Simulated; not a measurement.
**SbAs (model structure): what the settings do to the optical spectrum**

Aim: to see which settings the spectrum of SbAs (model structure) depends on, and what each costs. The structure is a model built here, which may or may not match a known phase.

Program: an electronic-structure code. Level of theory: DFT, PBE, plane-wave PAW, default files, scalar-relativistic, independent-particle optical response without local fields. Results are calculated unless marked as measured.

## Step 1: The structure

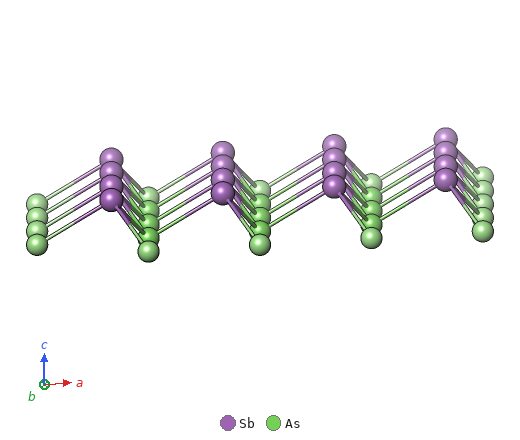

The starting structure, seen nearly edge on (antimony purple, arsenic green). 3×3×1 cells are drawn. Some periodic images of atoms are drawn too.

The cell holds 2 atoms: 1 Sb and 1 As. Its edges and angles: a = 4.048 Å, b = 4.048 Å, c = 26.632 Å, α = 90.0°, β = 90.0°, γ = 60.0°. All Bi replaced by As in a single layer of BiSb. Vacuum lies along c. The height across the vacuum is the one that the program set for its solve, not the one typed.

## Step 2: Relaxation

Spectra hang on bond lengths, so the cell is first brought to its minimum.

This step: DFT, PBE, plane-wave PAW, default files, scalar-relativistic, relaxation.

input.yaml

```yaml
crystal:
  lattice:
    - [4.04766922, 0.0, 0.0]
    - [2.02383461, 3.50538437, 0.0]
    - [0.0, 0.0, 17.55749934]
  atoms:
    - { symbol: Sb, position: [0.0, 0.0, 0.54032064] }
    - { symbol: As, position: [0.33333333, 0.33333333, 0.45967936] }
  periodic: [true, true, false]
kpoints:
  mp_grid: { grid: [8, 8, 1] }
scf:
  occupations: { method: fermi_dirac, width: 0.05 }
hamiltonian:
  xc: pbe
  pseudopotentials: { kind: paw }
output:
  forces: true
  stress: true
relax:
  f_tol: 0.02
  max_steps: 50
  cell: {}
```

Command:

```console
$ dft run input.yaml --threads 4 --pin off --max-ram 8192MiB --backend cpu --events-out ev --progress --plain --runs-dir out
```

Numbers of over 12 decimals in the logs are rounded to 6 here.

The log of the run:

```text
[...]
--- Relaxed structure (6 steps of the walk, 5 accepted, 1 SCFs on fresh bases) ---
  F+E_penalty+E_count = -11340.53441482 eV   max|allowed force component| = 4.370e-4 eV/Å   (the final SCF, on the basis selected at the relaxed cell)
  cell:  # Å, volume = 345.0825 Å³
    - [3.868090, 0, 0]
    - [1.934045, 3.349864, 0]
    - [0, 0, 26.631718]
  atoms:
    - { symbol: Sb, position: [-7.425666477206412e-17, -1.8293714314682055e-18, 0.357937] }
    - { symbol: As, position: [0.333333, 0.333333, 0.301333] }
[key lines of the parts left out:]
SCF converged after 7 iterations
Free energy (F): -11340.534415 eV
Fermi energy:    -4.408671 eV
P = ½ c Tr σ = -0.0047 N/m
```

The job ended after 15 s (4 threads of Intel Xeon Platinum 8488C (Sapphire Rapids), shared host; peak memory 0.76 GiB).

With the open boundary the program solves in a cell lengthened to 26.6 Å along the normal; volumes below are of that cell.

Relaxation path:

| step | energy less that of the first step (eV) | largest force component (eV/Å) | volume (Å³) |
| --- | --- | --- | --- |
| 1 | 0.0000 | 0.3343 | 377.87 |
| 2 | 0.0211 | 1.3365 | 353.68 |
| 3 | -0.0496 | 0.1257 | 365.99 |
| 4 | -0.0763 | 0.3023 | 351.19 |
| 5 | -0.0840 | 0.0176 | 345.61 |
| 6 | -0.0841 | 0.0006 | 345.08 |
| 7* | -0.0832 | 0.0004 | 345.08 |

Relaxation steps marked * repeat the geometry before them on a plane-wave basis chosen anew for their cell, so energy and pressure can jump there. Relaxation step 2 was tried and not accepted.

Forces are held to the 6 operations that the run works with; a distortion that breaks them can't arise in this run.

| cell as run | before | after | change |
| --- | --- | --- | --- |
| a (Å) | 4.048 | 3.868 | -4.4 % |
| b (Å) | 4.048 | 3.868 | -4.4 % |

The atoms that moved most (Å, along periodic axes as changes of fractional coordinates times the final cell, across vacuum about the mean position):

| atom | dx | dy | dz | length |
| --- | --- | --- | --- | --- |
| Sb1 | 0.000 | 0.000 | 0.046 | 0.046 |
| As2 | 0.000 | 0.000 | -0.046 | 0.046 |

The relaxed structure:

```xyz
2
Lattice="3.8681 0.0000 0.0000 1.9340 3.3499 0.0000 0.0000 0.0000 26.6317" Properties=species:S:1:pos:R:3
Sb    0.0000    0.0000    9.5325
As    1.9340    1.1166    8.0250
```

The relaxation ends with a largest force component of 4.4e-4 eV/Å.

## Step 3: Spectrum

The spectrum is a sum over vertical transitions between filled and empty bands at the fixed density, so many empty bands are needed.

This step: DFT, PBE, plane-wave PAW, default files, scalar-relativistic, independent-particle optical response without local fields.

input.yaml

```yaml
crystal:
  lattice:
    - [3.8680899683, 0.0, 0.0]
    - [1.9340449841, 3.3498641767, 0.0]
    - [0.0, 0.0, 26.6317184408]
  atoms:
    - { symbol: Sb, position: [0.0, 0.0, 0.3579373131] }
    - { symbol: As, position: [0.3333333333, 0.3333333333, 0.3013329244] }
  periodic: [true, true, false]
kpoints:
  mp_grid: { grid: [8, 8, 1] }
scf:
  occupations: { method: fixed }
hamiltonian:
  xc: pbe
  pseudopotentials: { kind: paw }
output:
  optics:
    e_range: [0, 20]
    de: 0.05
    sigma: 0.1
    nscf_kmesh: { grid: [15, 15, 1] }
    bands: { spectra_wanted_up_to: 20 }
```

The log of the run:

```text
[...]
Crystal: 2 atoms, lattice volume = 345.083 Å³
Basis set: ecut = 420 eV, 6809 PW (Γ)
Bands: 19, of which v1, the nominal top of the filled ones, is band 15 counted from 1 (14 counted from 0)
[...]
k-points: 10 of 64 (time reversal used)
[...]
SCF 1 converged in 10 iterations: F = -11340.534424 eV  dr2 = 6.82e-12
[...]
SCF converged after 10 iterations
Free energy (F): -11340.534424 eV
[...]
Fermi energy:    -5.162244 eV
[...]
(head of the table of spectra)
# eps_inf(xx yy zz) = 3.583976 3.583976 2.094862
# eps_inf_bands = all
# eps_inf_summed_bands(xx yy zz) = 3.574070 3.574070 2.084932
# eps_inf_completed(xx yy zz) = 3.583976 3.583976 2.094862
# k_sum = mesh_cells
# eps2_relative_error = 0.0006
# eps_inf_relative_error = 0.0039
# f_sum_n_eff(xx yy zz) = 15.500823 15.500823 15.467736 of n_electrons = 30.000000
# f_sum_n_eff_momentum_only(xx yy zz) = 10.790108 10.790108 10.741597
# n_bands = 111
# n_bands_set_by = photon_energy
# valid_up_to_ev = 26.775965
# evaluated_top_ev = 65.050000
# all_electron_strengths = true
# band_completion = completed
# lanczos_steps = 4
# wanted_up_to_ev = 20.000000
# change_inside_cells = 0.0002 (estimated)
```

It took 44 s on 4 threads; peak memory 1.6 GiB.

This step gave:

- static polarisability along x: 5.476 Å
- onset (0.5 % absorbance, or the direct gap if higher): 1.738 eV
- strongest absorbance peak: 3.355 eV
- peak absorbance: 24.19 %
- least direct gap on the mesh: 1.738 eV
- bands summed: 111
- spectra valid up to: 26.78 eV
- program's estimate of the k-sum error in Im epsilon: 0.06 %
- electrons in the f-sum: 15.50

The absorbance of the free sheet, E ∥ x or y has structure finer than the step of the table below, so its rows give means over 1 eV, whole bins alone (the curve runs from 0 to 20 eV). Peaks (eV: height): 2.7: 22.5, 3.4: 24.2, 4.2: 14.9.

Table of absorbance of the free sheet, E ∥ x or y by photon energy; means over each step:

| photon energy (eV) | absorbance of the free sheet, E ∥ x or y (%) |
| --- | --- |
| 1 | 2.5e-5 |
| 2 | 4.13 |
| 3 | 18.3 |
| 4 | 13.2 |
| 5 | 10.6 |
| 6 | 4.14 |
| 7 | 4.13 |
| 8 | 3.80 |
| 9 | 3.27 |
| 10 | 3.42 |
| 11 | 2.31 |
| 12 | 1.60 |
| 13 | 1.30 |
| 14 | 1.44 |
| 15 | 1.25 |
| 16 | 0.846 |
| 17 | 0.584 |
| 18 | 0.475 |
| 19 | 0.447 |

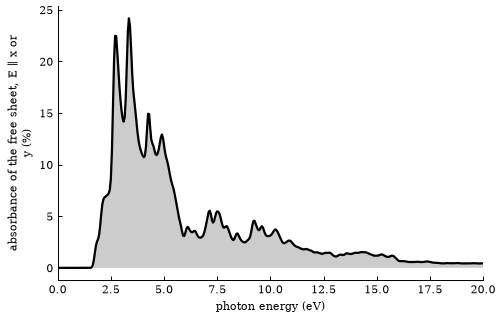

Absorbance of the free sheet, E ∥ x or y against photon energy.

## Step 4: Settings drawn wide

A setting or two is moved away from the usual value to see whether the spectrum cares.

This step: DFT, HSE06, plane-wave PAW, default files, scalar-relativistic, independent-particle optical response without local fields.

input.yaml, as its differences from that of step 3:

```diff
@@ -13,4 +13,5 @@
   occupations: { method: fixed }
+  convergence: { dr2_threshold: 1.0e-11 }
 hamiltonian:
-  xc: pbe
+  xc: hse06
   pseudopotentials: { kind: paw }
```

The log of the run:

```text
Error: output.optics.bands: <not scf> with hamiltonian.xc: <hybrid> — what the bands left out of the sum would add is not reckoned under a hybrid functional, whose Hamiltonian holds the exchange operator and whose velocity its commutator with the position, so that a band count of the spectra's own would buy no bound; drop output.optics.bands: the spectra are then summed over the SCF's bands
```

Wall time 0.03 s (4 threads); peak memory 0.055 GiB.

The run ended with an error.

The program's message: “Error: output.optics.bands: <not scf> with hamiltonian.xc: <hybrid> — what the bands left out of the sum would add is not reckoned under a hybrid functional, whose Hamiltonian holds the exchange opera …”

## Step 5: Biaxial strain, x -4.0 %, y -4.0 %

Deforming the cell changes overlaps and with them gaps and oscillator strengths.

This step: DFT, PBE, plane-wave PAW, default files, scalar-relativistic, independent-particle optical response without local fields.

input.yaml, the sections that differ from step 4:

```yaml
crystal:
  lattice:
    - [3.7133663696, 0.0, 0.0]
    - [1.8566831848, 3.2158696096, 0.0]
    - [0.0, 0.0, 26.6317184408]
  atoms:
    - { symbol: Sb, position: [0.0, 0.0, 0.3579373131] }
    - { symbol: As, position: [0.3333333333, 0.3333333333, 0.3013329244] }
  periodic: [true, true, false]
scf:
  occupations: { method: fixed }
hamiltonian:
  xc: pbe
  pseudopotentials: { kind: paw }
# kpoints, output: as in step 4
```

The log of the run:

```text
[...]
Crystal: 2 atoms, lattice volume = 318.028 Å³
Basis set: ecut = 420 eV, 6245 PW (Γ)
Bands: 19, of which v1, the nominal top of the filled ones, is band 15 counted from 1 (14 counted from 0)
[...]
k-points: 10 of 64 (time reversal used)
[...]
SCF 1 converged in 10 iterations: F = -11340.449930 eV  dr2 = 3.05e-12
[...]
SCF converged after 10 iterations
Free energy (F): -11340.449930 eV
[...]
Fermi energy:    -4.876038 eV
[...]
(head of the table of spectra)
# eps_inf(xx yy zz) = 3.604805 3.604805 2.104198
# eps_inf_bands = all
# eps_inf_summed_bands(xx yy zz) = 3.594354 3.594354 2.093672
# eps_inf_completed(xx yy zz) = 3.604805 3.604805 2.104198
# k_sum = mesh_cells
# eps2_relative_error = 0.0007
# eps_inf_relative_error = 0.0039
# f_sum_n_eff(xx yy zz) = 15.709829 15.709829 15.642143 of n_electrons = 30.000000
# f_sum_n_eff_momentum_only(xx yy zz) = 10.789033 10.789033 10.745450
# n_bands = 106
# n_bands_set_by = photon_energy
# valid_up_to_ev = 26.464933
# evaluated_top_ev = 66.000000
# all_electron_strengths = true
# band_completion = completed
# lanczos_steps = 4
# wanted_up_to_ev = 20.000000
# change_inside_cells = 0.0003 (estimated)
```

It took 40 s on 4 threads; peak memory 1.5 GiB; 2.6 min of CPU time.

Read-outs, printed or worked out from the files:

* static polarisability along x: 5.520 Å
* onset (0.5 % absorbance, or the direct gap if higher): 2.085 eV
* strongest absorbance peak: 3.311 eV
* peak absorbance: 25.35 %
* least direct gap on the mesh: 2.085 eV
* bands summed: 106
* spectra valid up to: 26.46 eV
* program's estimate of the k-sum error in Im epsilon: 0.07 %
* electrons in the f-sum: 15.71

The atoms keep their fractional positions in the strained cell; they aren't relaxed.

The absorbance of the free sheet has structure finer than the step of the table below, so its rows give means over 1 eV, whole bins alone (the curve runs from 0 to 20 eV). Peaks (eV: height): base run 2.7: 22.5, 3.4: 24.2, 4.2: 14.9; biaxial strain, x -4.0 %, y -4.0 % 2.9: 23.5, 3.3: 25.3, 5.0: 15.3, 7.3: 6.38.

The runs together. Absorbance of the free sheet against photon energy; means over each step:

| photon energy (eV) | base run (%) | biaxial strain, x -4.0 %, y -4.0 % (%) |
| --- | --- | --- |
| 1 | 2.5e-5 | 0 |
| 2 | 4.13 | 2.66 |
| 3 | 18.3 | 20.1 |
| 4 | 13.2 | 12.6 |
| 5 | 10.6 | 13.0 |
| 6 | 4.14 | 6.42 |
| 7 | 4.13 | 4.37 |
| 8 | 3.80 | 4.30 |
| 9 | 3.27 | 3.00 |
| 10 | 3.42 | 3.47 |
| 11 | 2.31 | 2.51 |
| 12 | 1.60 | 1.73 |
| 13 | 1.30 | 1.37 |
| 14 | 1.44 | 1.14 |
| 15 | 1.25 | 1.22 |
| 16 | 0.846 | 1.05 |
| 17 | 0.584 | 0.759 |
| 18 | 0.475 | 0.521 |
| 19 | 0.447 | 0.457 |

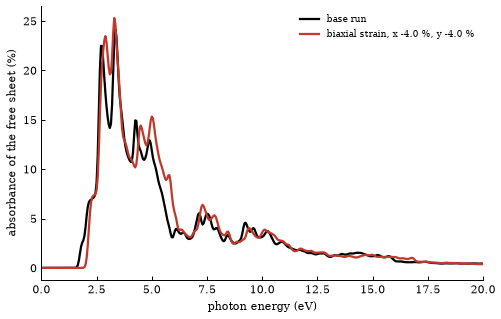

Absorbance of the free sheet against photon energy.

The static polarisability goes from 5.48 to 5.52 Å, the least direct gap goes from 1.74 to 2.08 eV, the onset goes from 1.74 to 2.08 eV and the strongest peak goes from 3.36 to 3.31 eV, at about the same cost.

## Step 6: A changed input

In this try the input is made faulty on purpose, to show what that does.

input.yaml, as its differences from that of step 5:

```diff
@@ -2,4 +2,4 @@
   lattice:
-    - [3.7133663696, 0.0, 0.0]
-    - [1.8566831848, 3.2158696096, 0.0]
+    - [3.8680899683, 0.0, 0.0]
+    - [1.9340449841, 3.3498641767, 0.0]
     - [0.0, 0.0, 26.6317184408]
@@ -13,2 +13,4 @@
   occupations: { method: fixed }
+  n_extra_bands: 2
+  max_iter: 60
 hamiltonian:
@@ -22,2 +24,2 @@
     nscf_kmesh: { grid: [15, 15, 1] }
-    bands: { spectra_wanted_up_to: 20 }
+    bands: scf
```

The log of the run:

```text
[...]
Crystal: 2 atoms, lattice volume = 345.083 Å³
Basis set: ecut = 420 eV, 6809 PW (Γ)
Bands: 17, of which v1, the nominal top of the filled ones, is band 15 counted from 1 (14 counted from 0)
Symmetry: 6 space group operations
[...]
k-points: 10 of 64 (time reversal used)
[...]
SCF iter   1: F=—  HF=-11340.539776 eV  |F-HF|=—  |Δ(HF+E_count)|=         —  Δρ=1.19e-3  dr2=5.25e-2  ethr=1.77e-3  ⟨swp⟩=7.2  Hψ=820  notcnv=0
[...]
SCF iter  10: F=-11340.534424 eV  HF=-11340.534424 eV  |F-HF|=3.64e-12  |Δ(HF+E_count)|=  8.91e-11  Δρ=1.88e-8  dr2=2.46e-12  ethr=1.00e-12  ⟨swp⟩=5.0  Hψ=640  notcnv=0
SCF 1 converged in 10 iterations: F = -11340.534424 eV  dr2 = 2.46e-12
[...]
NSCF: frozen V_eff on 27 k-points
[...]
SCF converged after 10 iterations
Free energy (F): -11340.534424 eV
[...]
Internal energy: -11340.534424 eV  (E = F + TS)
E sigma→0 (E₀):  -11340.534424 eV
Fermi energy:    -5.162253 eV
[...]
--- Band table (eV; the first three rows and the last of 10) ---
  k-point 0: bands = [... 11 lower, -11.8236, -5.6639, -5.1623, -5.1623, -3.4239, -1.8462]
  k-point 1: bands = [... 11 lower, -11.8145, -6.5037, -5.5896, -5.5164, -2.8149, -1.8603]
  k-point 2: bands = [... 11 lower, -11.9833, -7.9478, -6.1488, -5.5787, -3.5326, -1.2900]
  k-point 9: bands = [... 11 lower, -13.4619, -8.8193, -7.2981, -6.6486, -3.2069, -1.4921]
```

It took 9.4 s on 4 threads; peak memory 0.96 GiB; 34 s of CPU time.

The run finished. A setting was moved off its sound value on purpose, so it serves as a test and not as the result.

The fault put into the input: too few empty bands for the window (output.optics.bands = "scf" and scf.n_extra_bands = 2).

The cure is to go back to the base run's input.

The static polarisability goes from 5.48 to 4.78 Å, the least direct gap stays at 1.74 eV and the onset stays at 1.74 eV, in 22 % of the base run's time.

The runs together. Table of absorbance of the free sheet by photon energy; read off at these points:

| photon energy (eV) | sound run (%) | this run (%) |
| --- | --- | --- |
| 1.0 | 0 | 0 |
| 2.0 | 4.13 | 4.10 |
| 2.7 | 22.5 | 22.5 |
| 3.0 | 15.3 | - |
| 3.4 | 23.4 | - |
| 4.0 | 10.9 | - |
| 4.2 | 13.4 | - |
| 5.0 | 11.9 | - |
| 6.0 | 3.39 | - |
| 7.0 | 4.45 | - |
| 7.2 | 5.20 | - |
| 8.0 | 3.88 | - |
| 9.0 | 2.82 | - |
| 10.0 | 3.14 | - |
| 11.0 | 2.50 | - |
| 12.0 | 1.56 | - |
| 13.0 | 1.15 | - |
| 14.0 | 1.47 | - |
| 15.0 | 1.18 | - |
| 16.0 | 0.729 | - |
| 17.0 | 0.581 | - |
| 18.0 | 0.451 | - |
| 19.0 | 0.432 | - |
| 20.0 | 0.442 | - |

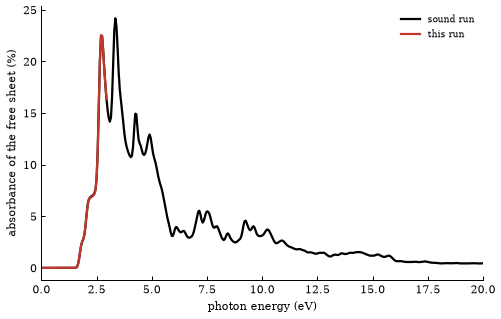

Absorbance of the free sheet against photon energy.

## Step 7: Sum at the mesh points, 14×14×1

Without k·p interpolation the sum runs over the mesh points alone, as most programs do it; it is cheaper and noisier.

input.yaml, as its differences from that of step 6:

```diff
@@ -13,4 +13,2 @@
   occupations: { method: fixed }
-  n_extra_bands: 2
-  max_iter: 60
 hamiltonian:
@@ -23,3 +21,4 @@
     sigma: 0.1
-    nscf_kmesh: { grid: [15, 15, 1] }
-    bands: scf
+    nscf_kmesh: { grid: [14, 14, 1] }
+    kdotp_interpolation: "off"
+    bands: { spectra_wanted_up_to: 20 }
```

The log of the run:

```text
[...]
Crystal: 2 atoms, lattice volume = 345.083 Å³
Basis set: ecut = 420 eV, 6809 PW (Γ)
Bands: 19, of which v1, the nominal top of the filled ones, is band 15 counted from 1 (14 counted from 0)
[...]
k-points: 10 of 64 (time reversal used)
[...]
SCF 1 converged in 10 iterations: F = -11340.534424 eV  dr2 = 6.82e-12
[...]
SCF converged after 10 iterations
Free energy (F): -11340.534424 eV
[...]
Fermi energy:    -5.162244 eV
[...]
(head of the table of spectra)
# eps_inf(xx yy zz) = 3.615895 3.615895 2.094903
# eps_inf_bands = all
# eps_inf_summed_bands(xx yy zz) = 3.606004 3.606004 2.084979
# eps_inf_completed(xx yy zz) = 3.615895 3.615895 2.094903
# k_sum = mesh_points (output.optics.kdotp_interpolation: off)
# eps_inf_relative_error = 0.0148
# f_sum_n_eff(xx yy zz) = 15.534966 15.534966 15.484354 of n_electrons = 30.000000
# f_sum_n_eff_momentum_only(xx yy zz) = 10.809416 10.809416 10.743462
# n_bands = 111
# n_bands_set_by = photon_energy
# valid_up_to_ev = 26.842812
# evaluated_top_ev = 64.900000
# all_electron_strengths = true
# band_completion = completed
# lanczos_steps = 4
# wanted_up_to_ev = 20.000000
```

The job ended after 21 s (4 threads; peak memory 1.4 GiB; 82 s of CPU time).

This step gave:

| Quantity | Value |
| --- | --- |
| static polarisability along x | 5.544 Å |
| least direct gap on the mesh | 1.738 eV |
| bands summed | 111 |
| spectra valid up to | 26.84 eV |
| electrons in the f-sum | 15.53 |

The sum runs over mesh points 0.13 Å⁻¹ apart with no interpolation, so peaks are partly noise of the mesh and static values carry its error.

(Part 1 of 2 ends here.)

[Logs are printed without paths, hosts, clocks, repeated set-up lines and the standing remarks that a program may print on its own settings, such as how far it seeks lower states.]

[Hosts, paths, dates, database ids (printed as entryN), source tags and the programs' standing remarks are cut or masked in the printed files.]
